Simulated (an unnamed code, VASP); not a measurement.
## Cross-check of LaSbTe between VASP and the unnamed code

Wanted: the spread between two codes on one cell, functional and k mesh.

Program: the unnamed code. Level of theory: plane waves, with VASP 6.6.1 beside it; single point at PBEsol. Results are calculated unless marked as measured.

### 1. The structure

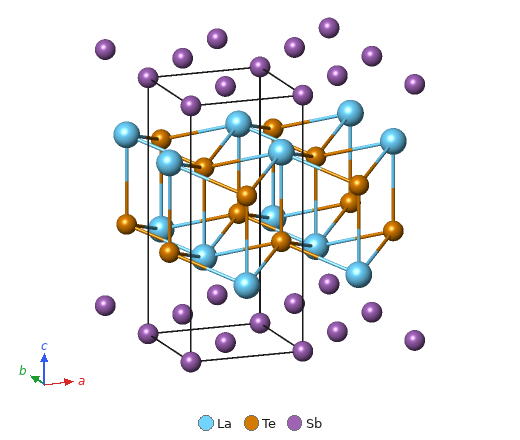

The cell as given, slightly off an axis (lanthanum blue, tellurium orange, antimony purple). 2×2×1 cells are drawn. Some periodic images of atoms are drawn too.

Coordinates:

```xyz
6
Lattice="4.4099 0.0000 0.0000 0.0000 4.4099 0.0000 0.0000 0.0000 9.7400" Properties=species:S:1:pos:R:3 pbc="T T T"
La    2.2049    0.0000    2.7046
La    0.0000    2.2049    7.0354
Te    2.2049    0.0000    6.1115
Te    0.0000    2.2049    3.6285
Sb    2.2049    2.2049    0.0000
Sb    0.0000    0.0000    0.0000
```

### 2. VASP: single point, PBEsol

A single point gives forces, pressure and levels at one fixed geometry, so differences don't come from the geometry; what else differs is listed under the comparison.

Lines of VASP's logs that name or quote its potential files are left out.

File INCAR:

```
SYSTEM = LaSbTe
PREC = Accurate
ENCUT = 400
EDIFF = 1E-05
NELM = 100
ISMEAR = 0
SIGMA = 0.05
LREAL = .FALSE.
ALGO = Normal
GGA = PS
NBANDS = 28
LASPH = .TRUE.
LORBIT = 11
LWAVE = .FALSE.
LCHARG = .FALSE.
KPAR = 8
```

File POSCAR:

```
LaSbTe
1.0
    4.4098685200      0.0000000000      0.0000000000
    0.0000000000      4.4098685200      0.0000000000
    0.0000000000      0.0000000000      9.7399771800
La Te Sb
2 2 2
Direct
    0.5000000000      0.0000000000      0.2776791800
    0.0000000000      0.5000000000      0.7223208200
    0.5000000000      0.0000000000      0.6274666200
    0.0000000000      0.5000000000      0.3725333800
    0.5000000000      0.5000000000      0.0000000000
    0.0000000000      0.0000000000      0.0000000000
```

File KPOINTS:

```
Automatic mesh
0
Gamma
6 6 2
0 0 0
```

Potentials, in the order of the species: La, Te and Sb (PBE family, release 64).

Run with:

```sh
> mpirun -np 8 vasp_std
```

Numbers of over 12 decimals in the logs are rounded to 6 here.

What it wrote:

```text
[banner, memory and clock lines left out]
running    8 mpi-ranks, on    1 nodes
 distrk:  each k-point on    1 cores,    8 groups
 distr:  one band on    1 cores,    1 groups

 POSCAR found type information on POSCAR LaTeSb
 POSCAR found :  3 types and       6 ions
|                                                                             |
|           W    W    AA    RRRRR   N    N  II  N    N   GGGG   !!!           |
|           W    W   A  A   R    R  NN   N  II  NN   N  G    G  !!!           |
|           W    W  A    A  R    R  N N  N  II  N N  N  G       !!!           |
|           W WW W  AAAAAA  RRRRR   N  N N  II  N  N N  G  GGG   !            |
|           WW  WW  A    A  R   R   N   NN  II  N   NN  G    G                |
|           W    W  A    A  R    R  N    N  II  N    N   GGGG   !!!           |
|                                                                             |
|     For optimal performance we recommend to set                             |
|       NCORE = 2 up to number-of-cores-per-socket                            |
|     NCORE specifies how many cores store one orbital (NPAR=cpu/NCORE).      |
|     This setting can greatly improve the performance of VASP for DFT.       |
|     The default, NCORE=1 might be grossly inefficient on modern             |
|     multi-core architectures or massively parallel machines. Do your        |
|     Unfortunately you need to use the default for GW and RPA                |
|     calculations (for HF NCORE is supported but not extensively tested      |
|     yet).                                                                   |
|                                                                             |

|                                                                             |
|               ----> ADVICE to this user running VASP <----                  |
|                                                                             |
|     You enforced a specific xc type in the INCAR file but a different       |
|     [... a line on the potential file left out ...]
|     I HOPE YOU KNOW WHAT YOU ARE DOING!                                     |
|                                                                             |

 LDA part: xc-table for (Slater+PW92), standard interpolation
 POSCAR, INCAR and KPOINTS ok, starting setup
 FFT: planning ... GRIDC
 FFT: planning ... GRID_SOFT
 FFT: planning ... GRID
 WAVECAR not read
 entering main loop
       N       E                     dE             d eps       ncg     rms          rms(c)
DAV:   1     0.398877805345E+03    0.39888E+03   -0.13168E+04  1120   0.143E+03
DAV:   2     0.495639952754E+02   -0.34931E+03   -0.34213E+03  1568   0.310E+02
DAV:   3    -0.274507321796E+02   -0.77015E+02   -0.75279E+02  1768   0.158E+02
DAV:   4    -0.341954536405E+02   -0.67447E+01   -0.66980E+01  2068   0.525E+01
DAV:   5    -0.347492861576E+02   -0.55383E+00   -0.55319E+00  1888   0.125E+01    0.611E+00
DAV:   6    -0.346178317131E+02    0.13145E+00   -0.16586E+00  2096   0.780E+00    0.343E+00
DAV:   7    -0.345869658027E+02    0.30866E-01   -0.48920E-01  1824   0.359E+00    0.852E-01
DAV:   8    -0.345825753320E+02    0.43905E-02   -0.68608E-02  1992   0.189E+00    0.599E-01
DAV:   9    -0.345813221211E+02    0.12532E-02   -0.15683E-02  1920   0.626E-01    0.226E-01
DAV:  10    -0.345816907081E+02   -0.36859E-03   -0.30235E-03  2016   0.313E-01    0.863E-02
DAV:  11    -0.345818085667E+02   -0.11786E-03   -0.46519E-04  2208   0.130E-01    0.492E-02
DAV:  12    -0.345818840324E+02   -0.75466E-04   -0.20509E-04  2008   0.719E-02    0.210E-02
DAV:  13    -0.345818998627E+02   -0.15830E-04   -0.76852E-05  2032   0.415E-02    0.156E-02
DAV:  14    -0.345819020892E+02   -0.22266E-05   -0.72994E-06  1064   0.174E-02
   1 F= -.34581902E+02 E0= -.34580773E+02  d E =-.225816E-02
```

Parts of OUTCAR (step 2):

```text
ion  position               nearest neighbor table
   1  0.500  0.000  0.278-   4 3.25   4 3.25   4 3.25   4 3.25   3 3.41   5 3.49   6 3.49   6 3.49
                             5 3.49
   2  0.000  0.500  0.722-   3 3.25   3 3.25   3 3.25   3 3.25   4 3.41   6 3.49   6 3.49   5 3.49
                             5 3.49
   3  0.500  0.000  0.627-   2 3.25   2 3.25   2 3.25   2 3.25   1 3.41
   4  0.000  0.500  0.373-   1 3.25   1 3.25   1 3.25   1 3.25   2 3.41
   5  0.500  0.500  0.000-   6 3.12   6 3.12   6 3.12   6 3.12   2 3.49   2 3.49   1 3.49   1 3.49

  LATTYP: Found a simple tetragonal cell.
 ALAT       =     4.4098685200
 C/A-ratio  =     2.2086774551

 Subroutine GETGRP returns: Found 16 space group operations
 (whereof  8 operations were pure point group operations)

The static configuration has the point symmetry D_2d.
 The point group associated with its full space group is D_4h.

 Found     20 irreducible k-points:

   k-points           NKPTS =     20   k-points in BZ     NKDIM =     20   number of bands    NBANDS=     28

   dimension x,y,z NGX =    30 NGY =   30 NGZ =   64
   dimension x,y,z NGXF=    60 NGYF=   60 NGZF=  128

   ENCUT  =  400.0 eV  29.40 Ry    5.42 a.u.   7.19  7.19 15.88*2*pi/ulx,y,z

   NELECT =      44.0000    total number of electrons

 k-points in reciprocal lattice and weights: Automatic mesh
   0.00000000  0.00000000  0.00000000       0.014
   0.16666667  0.00000000  0.00000000       0.056
   0.33333333  0.00000000  0.00000000       0.056
   0.50000000  0.00000000  0.00000000       0.028
   0.16666667  0.16666667  0.00000000       0.056
   0.33333333  0.16666667  0.00000000       0.111
   0.50000000  0.16666667  0.00000000       0.056
   0.33333333  0.33333333  0.00000000       0.056
   0.50000000  0.33333333  0.00000000       0.056
[...]
0.50000000  0.33333333  0.50000000       0.056
   0.50000000  0.50000000  0.50000000       0.014

 average (electrostatic) potential at core
       1 -96.8322       2 -96.8322       3 -86.2572       4 -86.2572       5 -84.9809
       6 -84.9809

 E-fermi :   7.0660

 k-point     1 :       0.0000    0.0000    0.0000
  band No.  band energies     occupation
    ...
     18       5.4116      2.00000
     19       6.3712      2.00000
     20       6.5643      2.00000
     21       6.5643      2.00000
     22       7.0684      0.94539
     23       7.3358      0.00000
     24       8.7885      0.00000
     25       8.9403      0.00000
     26       9.1741      0.00000
     27       9.1917      0.00000
    ...

 k-point     2 :       0.1667    0.0000    0.0000
  band No.  band energies     occupation
    ...
     17       5.2157      2.00000
     18       5.2741      2.00000
     19       5.5806      2.00000
     20       6.1189      2.00000
     21       6.6646      2.00000
     22       7.0924      0.45472
     23       7.9577      0.00000
     24       8.6656      0.00000
     25       8.9133      0.00000
     26       8.9167      0.00000
    ...

 k-point     3 :       0.3333    0.0000    0.0000
  band No.  band energies     occupation
    ...
     18       5.3084      2.00000
     19       5.4294      2.00000
     20       5.8850      2.00000
     21       6.4285      2.00000
     22       6.7313      2.00000
     23       7.8220      0.00000
     24       8.2728      0.00000
     25       8.8599      0.00000
     26       8.9159      0.00000
     27       9.1857      0.00000
    ...

  Total       -2.9415491     -2.9415491     -3.7686316      0.0000000      0.0000000     -0.0000000
  in kB      -24.8815522    -24.8815522    -31.8775577      0.0000000      0.0000000     -0.0000000
  external PRESSURE =     -27.2135540 kB  Pullay stress =       0.0000000 kB

  energy-cutoff  :      400.00
  volume of cell :      189.41
      direct lattice vectors                 reciprocal lattice vectors
     4.409868520  0.000000000  0.000000000     0.226764130  0.000000000  0.000000000
     0.000000000  4.409868520  0.000000000     0.000000000  0.226764130  0.000000000
     0.000000000  0.000000000  9.739977180     0.000000000  0.000000000  0.102669645

 POSITION                                       TOTAL-FORCE (eV/Angst)
 -----------------------------------------------------------------------------------
      2.20493      0.00000      2.70459         0.000000     -0.000000     -0.095653
      0.00000      2.20493      7.03539        -0.000000     -0.000000      0.095653
      2.20493      0.00000      6.11151        -0.000000      0.000000      0.009911
      0.00000      2.20493      3.62847         0.000000     -0.000000     -0.009911
      2.20493      2.20493      0.00000         0.000000      0.000000      0.000000
      0.00000      0.00000      0.00000         0.000000     -0.000000      0.000000
 -----------------------------------------------------------------------------------
    total drift:                                0.000000      0.000000     -0.000000

  FREE ENERGIE OF THE ION-ELECTRON SYSTEM (eV)
  ---------------------------------------------------
  free  energy   TOTEN  =       -34.5819020892 eV

  energy  without entropy=      -34.5796439288  energy(sigma->0) =      -34.58077301

 total charge
# of ion       s       p       d       f       tot
--------------------------------------------------
    1        2.024   5.630   0.664   0.145   8.463
    2        2.024   5.630   0.664   0.145   8.463
    3        1.351   2.087   0.016   0.000   3.454
    4        1.351   2.087   0.016   0.000   3.454
    5        1.181   1.199   0.027   0.000   2.407
    6        1.181   1.199   0.027   0.000   2.407
--------------------------------------------------
tot          9.111  17.832   1.414   0.290  28.647

[... 3 further parts left out ...]
```

The run ends at a pressure of -2.72 GPa, with forces up to 0.096 eV/Å.

### 3. The unnamed code: single point, PBEsol

The unnamed code runs on its default PAW (the set named soft_2) files.

The same cell, functional, mesh and smearing now go to the unnamed code, which takes its cutoff from its data sets.

File input.yaml:

```yaml
crystal:
  lattice:
    - [4.40986852, 0.0, 0.0]
    - [0.0, 4.40986852, 0.0]
    - [0.0, 0.0, 9.73997718]
  atoms:
    - { symbol: La, position: [0.5, 0.0, 0.27767918] }
    - { symbol: La, position: [0.0, 0.5, 0.72232082] }
    - { symbol: Te, position: [0.5, 0.0, 0.62746662] }
    - { symbol: Te, position: [0.0, 0.5, 0.37253338] }
    - { symbol: Sb, position: [0.5, 0.5, 0.0] }
    - { symbol: Sb, position: [0.0, 0.0, 0.0] }
hamiltonian:
  xc: pbesol
  pseudopotentials: { kind: paw }
kpoints:
  mp_grid: { grid: [6, 6, 2] }
scf:
  occupations: { method: gaussian, width: 0.05 }
  n_extra_bands: 5
output:
  forces: true
  stress: true
  eigenvalues: true
```

Run with:

```sh
> dft run input.yaml --threads 4 --pin off --max-ram 9216MiB --backend cpu --events-out ev --progress --plain --runs-dir out
```

What it wrote:

```text
scf.n_extra_bands = 5 over 42 filled bands (N_el = 84.0): the run solves 47 bands
Engine: dft, x86_64-unknown-linux-gnu
Pseudopotentials: kind: paw
Pseudopotential: La, paw, valence charge 11, recommended cutoff 420 eV (normal), La.paw
Pseudopotential: Te, paw, valence charge 16, recommended cutoff 420 eV (normal), Te.paw
Pseudopotential: Sb, paw, valence charge 15, recommended cutoff 420 eV (normal), Sb.paw
Functional definition: PBEsol
  exchange = pbesol_x
  correlation = pbesol_c
Crystal: 6 atoms, lattice volume = 189.413 Å³
Basis set: ecut = 420 eV, 3729 PW (Γ), exchange–correlation on 60×60×144 points (8 copies of the dense FFT grid, shifted against one another)
Bands: 47, of which v1, the nominal top of the filled ones, is band 42 counted from 1 (41 counted from 0)
Symmetry: 16 space group operations
Space group: P4/nmm (ITA 129), of the structure as read, at distance tolerance 5.7e-5 Å
k-points: 20 of 72
Non-local potential: La, projectors of the file, l = 0: 3, l = 1: 2, l = 2: 2, l = 3: 3
Non-local potential: Te, projectors of the file, l = 0: 2, l = 1: 2, l = 2: 2, l = 3: 2
Non-local potential: Sb, projectors of the file, l = 0: 2, l = 1: 2, l = 2: 2, l = 3: 2
PAW form: soft (Blöchl's): semilocal exchange-correlation on the pseudo side does not see the compensation charge
PAW frozen core: La, regenerated for the run's functional, and the local potential with it (the file was generated under x = pbe(κ = 0.804, μ = 0.219515), c = pbe(β = 0.066725))
PAW frozen core: Te, regenerated for the run's functional, and the local potential with it (the file was generated under x = pbe(κ = 0.804, μ = 0.219515), c = pbe(β = 0.066725))
PAW frozen core: Sb, regenerated for the run's functional, and the local potential with it (the file was generated under x = pbe(κ = 0.804, μ = 0.219515), c = pbe(β = 0.066725))
PAW one-centre angular grid: La, 590 points (default); XC on 64 Gauss nodes
PAW one-centre angular grid: Te, 590 points (default); XC on 64 Gauss nodes
PAW one-centre angular grid: Sb, 590 points (default); XC on 64 Gauss nodes
Initial density: superposition of atomic densities (neutral atoms: chi_scale 0, normalization atom), corrected by the library's trained network
Initial wavefunctions: pseudopotential atomic-orbital guess
Functional: x = pbesol(κ = 0.804, μ = 0.123457), c = pbesol(β = 0.046)
SCF iter   1: F=—  HF=-38949.476026 eV  |F-HF|=—  |Δ(HF+E_count)|=         —  Δρ=4.06e-3  dr2=7.65e-2  ethr=1.77e-3  ⟨swp⟩=8.8  Hψ=3923  notcnv=0
preconditioner: auto → Kerker (q_TF=auto, 2.383 Å⁻¹)  [metal: Δε(μ)=0.022 eV  Ē_g=9.502 eV  σ=0.050 eV  W_gap=0.25  n_scr=38 (ndim 8)  ℏωp=17.1 eV  f_vac=0.000  D(μ)=2.62/eV (n_scr^D=16)]
SCF iter   2: F=—  HF=-38949.467718 eV  |F-HF|=—  |Δ(HF+E_count)|=   8.31e-3  Δρ=2.44e-3  dr2=3.32e-2  ethr=9.11e-5  ⟨swp⟩=3.1  Hψ=1616  notcnv=0  defer=13
SCF iter   3: F=—  HF=-38949.466293 eV  |F-HF|=—  |Δ(HF+E_count)|=   1.42e-3  Δρ=7.16e-4  dr2=3.43e-3  ethr=3.95e-5  ⟨swp⟩=2.9  Hψ=1700  notcnv=0  defer=13
SCF iter   4: F=—  HF=-38949.465601 eV  |F-HF|=—  |Δ(HF+E_count)|=   6.92e-4  Δρ=3.21e-4  dr2=1.34e-3  ethr=4.08e-6  ⟨swp⟩=2.6  Hψ=1783  notcnv=0  defer=13
SCF iter   5: F=—  HF=-38949.465402 eV  |F-HF|=—  |Δ(HF+E_count)|=   1.99e-4  Δρ=1.38e-4  dr2=1.42e-4  ethr=1.60e-6  ⟨swp⟩=2.0  Hψ=1049  notcnv=0  defer=13
SCF iter   6: F=—  HF=-38949.465389 eV  |F-HF|=—  |Δ(HF+E_count)|=   1.22e-5  Δρ=3.58e-5  dr2=4.57e-6  ethr=1.70e-7  ⟨swp⟩=2.1  Hψ=1317  notcnv=0  defer=13
SCF iter   7: F=—  HF=-38949.465376 eV  |F-HF|=—  |Δ(HF+E_count)|=   1.39e-5  Δρ=1.52e-5  dr2=6.75e-7  ethr=5.44e-9  ⟨swp⟩=2.2  Hψ=1519  notcnv=0  defer=13
SCF iter   8: F=-38949.465375 eV  HF=-38949.465375 eV  |F-HF|=3.84e-8  |Δ(HF+E_count)|=   1.28e-7  Δρ=4.90e-6  dr2=9.56e-8  ethr=1.19e-10  ⟨swp⟩=15.4  Hψ=4921  notcnv=0
SCF 1 converged in 8 iterations: F = -38949.465375 eV  dr2 = 9.56e-8
  greatest PAW one-centre occupation: 0.998 electrons in one spin orbital (limit 2), on the Te atom at site 3 (counted from 0), in its partial waves of l = 2
SCF converged after 8 iterations
Free energy (F): -38949.465375 eV
Harris-Foulkes:  -38949.465375 eV  (|F-HF|=3.84e-8)
Internal energy: -38949.463167 eV  (E = F + TS)
E sigma→0 (E₀):  -38949.464271 eV
Entropy (-TS):   -0.002208 eV (-0.368 meV/atom)
Fermi energy:    10.189976 eV
--- Per-component energies (eV) ---
  E_band       = -871.165207
  E_kinetic    = 1158.977712
  E_local      = -6328.180101  (includes V_loc(G=0)·N_el)
  E_nonlocal   = 309.489881
  E_hartree    = 3284.856379
  E_xc         = -798.862623
  E_vxc        = -696.836846  (∫ρ·V_xc dr)
  E_paw        = -28829.664555  (= ΣΔE_a)
  E_vpaw       = -1884.323693  (= ΣTr[D̂ρ^β])
  E_aug_tail   = -0.000374  (compensation charges beyond the density's cutoff)
  E_ewald      = -7747.831849
  E_core_change = 1.752363  (= ΣΔE_core)
  E_smearing   = -0.002208  (= −TS)
  E_closure    = -0.000000  (closes the sum)
  Σ components = -38949.465375   (vs F -38949.465375, Δ=0.00e0)
--- Forces (eV/Å), atoms counted from 1 ---
  atom   1  La     0.00000000     0.00000000    -0.08643720
  atom   2  La     0.00000000     0.00000000     0.08643720
  atom   3  Te     0.00000000     0.00000000     0.01435732
  atom   4  Te     0.00000000     0.00000000    -0.01435732
  atom   5  Sb     0.00000000     0.00000000    -0.00000000
  atom   6  Sb     0.00000000     0.00000000     0.00000000
  max |Σ_I F_I| component: 0.00e0 eV/Å
--- Stress (GPa, compression-positive) ---
       -2.495327       0.000000       0.000000
        0.000000      -2.495327       0.000000
        0.000000       0.000000      -3.164118
  P = ⅓ Tr σ = -2.7183 GPa (-27.183 kbar)
--- Band table (eV; the first three rows and the last of 20) ---
  k-point 0: bands = [... 38 lower, 9.5059, 9.6841, 9.6841, 10.1952, 10.4716, 11.9026, 11.9856, 12.1969, ... 1 higher]
  k-point 1: bands = [... 38 lower, 8.9838, 9.3872, 9.7030, 9.7030, 10.8567, 11.6843, 12.0973, 12.2284, ... 1 higher]
  k-point 2: bands = [... 38 lower, 8.7101, 9.2436, 9.7909, 10.2165, 11.0824, 11.7631, 12.0040, 12.0094, ... 1 higher]
  k-point 19: bands = [... 38 lower, 8.7634, 8.7634, 8.8659, 8.8659, 12.1152, 12.1152, 12.1770, 12.1770, ... 1 higher]
```

The job ended after 2.1 s (4 threads of Intel Xeon 6975P-C (Granite Rapids), shared host; peak memory 0.71 GiB).

The run ends at a pressure of -2.72 GPa, with forces up to 0.086 eV/Å.

### 4. Comparison

Known differences besides the PAW data sets themselves: the data sets hold 84 valence electrons in the unnamed code (default PAW (the set named soft_2) files) and 44 in VASP; the cutoff is 420 eV in the unnamed code and 400 eV in VASP; the unnamed code makes its cores anew for this functional, VASP keeps those of its PBE data sets. Total energies have different zeros and are not compared.

Both answers:

```
      quantity  unnamed  VASP  difference
pressure (GPa)   -2.72  -2.72        0.00
```

Forces (eV/Å; atoms numbered as in POSCAR):

```
atom       unnamed x, y, z          VASP x, y, z
 La1  0.000, 0.000, -0.086  0.000, 0.000, -0.096
 La2   0.000, 0.000, 0.086   0.000, 0.000, 0.096
 Te3   0.000, 0.000, 0.014   0.000, 0.000, 0.010
 Te4  0.000, 0.000, -0.014  0.000, 0.000, -0.010
 Sb5   0.000, 0.000, 0.000   0.000, 0.000, 0.000
 Sb6   0.000, 0.000, 0.000   0.000, 0.000, 0.000
```

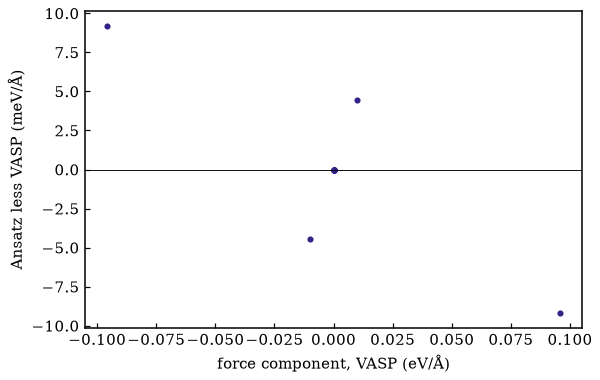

Difference of the force components against their size.

The forces differ by 3.4 meV/Å r.m.s., which is 10.6 % of the r.m.s. force of 0.03 eV/Å (both taken over all components). The unnamed code's pressure holds a Pulay correction of 0.02 GPa; VASP's holds none.

### 5. Results

- r.m.s. force difference (single point, PBEsol): 3.4 meV/Å

**Reading.** The r.m.s. force difference is 3.4 meV/Å (single point, PBEsol), within the 12 meV/Å picked in this series as the mark of a large difference. Differences of this kind measure data sets and numerical settings, not the functional's error against experiment.

[Lines on the potential files, build, host, timing and source positions are cut from VASP's logs without a mark.]

[Logs are printed without paths, hosts, clocks, repeated set-up lines and the standing remarks that a program may print on its own settings, such as how far it seeks lower states.]

[Hosts, paths, dates, database ids (printed as entryN), source tags and the programs' standing remarks are cut or masked in the printed files.]
